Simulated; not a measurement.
# PBE0/def2-SVP run of CClF3 (SMILES FC(F)(F)Cl)

Wanted: energy and gradient of CClF3. 

The results are computed with an electronic-structure code.

10 further runs of the same task are left out: 3 for a known fault of the program, 3 that didn't finish, 4 set aside as unsound or not needed.

**The experiment to reproduce.**

From NIST CCCBDB, for the gas: dipole moment 0.5 D.

The results are compared with them further down.

**1. Starting point**

CClF3: 5 atoms, total charge 0, spin state singlet. As SMILES, `FC(F)(F)Cl`. The coordinates come from a PBE0-D4/def2-TZVP relaxation.

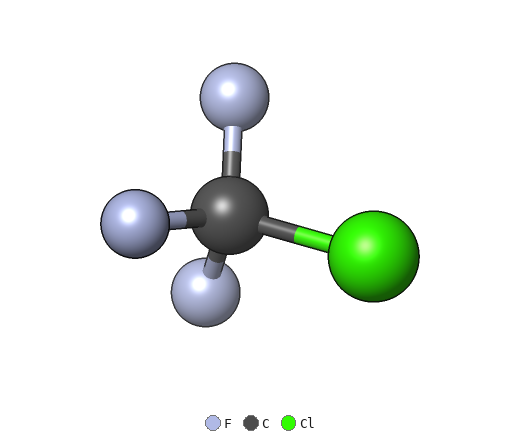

The structure, seen from a chosen angle (fluorine light blue, carbon dark grey, chlorine green).

**2. Energy and forces at PBE0/def2-SVP**

Contents of molecule.yaml:

```yaml
crystal:
  periodic: [false, false, false]
  atoms:
    - symbol: F
      position_ang: [0.213700, 0.019100, 1.326100]
    - symbol: C
      position_ang: [-0.002200, -0.082500, 0.026100]
    - symbol: F
      position_ang: [-1.249600, -0.474600, -0.167100]
    - symbol: F
      position_ang: [0.811700, -0.999000, -0.468500]
    - symbol: Cl
      position_ang: [0.276300, 1.463300, -0.758000]
basis:
  gaussian:
    orbitals: def2-SVP
hamiltonian:
  xc: {name: PBE0}
accuracy: high
output: {forces: true, orbitals: {seedname: orbitals}}
```

The run is started by

```sh
$ dft run molecule.yaml --threads 1 --pin off --max-ram 2610MiB --events-out events.jsonl --progress --plain --runs-dir runs
```

Log:

```text
Warning: RAYON_NUM_THREADS=1 ignored (pool sized by the plan → 1); use --threads N
Functional definition: PBE0
  name "PBE0"
  parameter a = 0.25
  parameter kappa = 0.804
  parameter beta = 0.06672455060314922
  exchange = (1 - a)*pbe_x(kappa = kappa, mu = beta*pi^2/3) + a*exact_x
  correlation = pbe_c(beta = beta)
1542 factors; integrals over basis functions are off by at most 3.6e-9 eV
mean field evaluation 1: about -21683.9399 eV, gradient 3.9e1 eV
mean field evaluation 2: about -21681.6003 eV, gradient 5.6e1 eV
mean field evaluation 4: about -21686.1608 eV, gradient 7.3e-1 eV
mean field evaluation 8: about -21686.3646 eV, gradient 1.1e-1 eV
mean field evaluation 16: about -21686.3647 eV, gradient 1.2e-6 eV
mean field -21686.36466170 eV, -796.9592017716 hartree, gradient 9.3e-8 eV, S^2 0.000000; 0 other end points of the search recorded, 0 dependent functions left out
the calculation of the forces begins
reference -21686.36466273 eV, -796.9592018094 hartree; 25, 25 occupied and 49, 49 virtual orbitals, 1542 factors
Total energy: -21686.36466273 eV, -796.9592018094 hartree
Atom 0 at     0.213700     0.019100     1.326100 Å, force    -0.022978    -0.007164    -0.147086 eV/Å
Atom 1 at    -0.002200    -0.082500     0.026100 Å, force    -0.034686    -0.185195     0.092598 eV/Å
Atom 2 at    -1.249600    -0.474600    -0.167100 Å, force     0.141380     0.048130     0.019594 eV/Å
Atom 3 at     0.811700    -0.999000    -0.468500 Å, force    -0.090722     0.107626     0.053550 eV/Å
Atom 4 at     0.276300     1.463300    -0.758000 Å, force     0.007006     0.036602    -0.018656 eV/Å
Dipole moment:     0.009586     0.052951    -0.026818 e Å
```

Run time: 10 s. Hardware: 1 thread of Arm Neoverse N1, shared host; peak memory 0.26 GiB.

**3. What came out**

Level: PBE0/def2-SVP.

| quantity | value |
| --- | --- |
| total energy | -796.95920 Eh |
| dipole moment | 0.29 D |
| HOMO energy | -9.91 eV |
| LUMO energy | 0.90 eV |
| HOMO–LUMO gap | 10.80 eV |
| largest force on an atom | 0.210 eV/Å |

**Reading.** Experiment gives 0.50 D for the dipole moment (NIST CCCBDB), so the computed value is 0.21 D (42 %) too low.
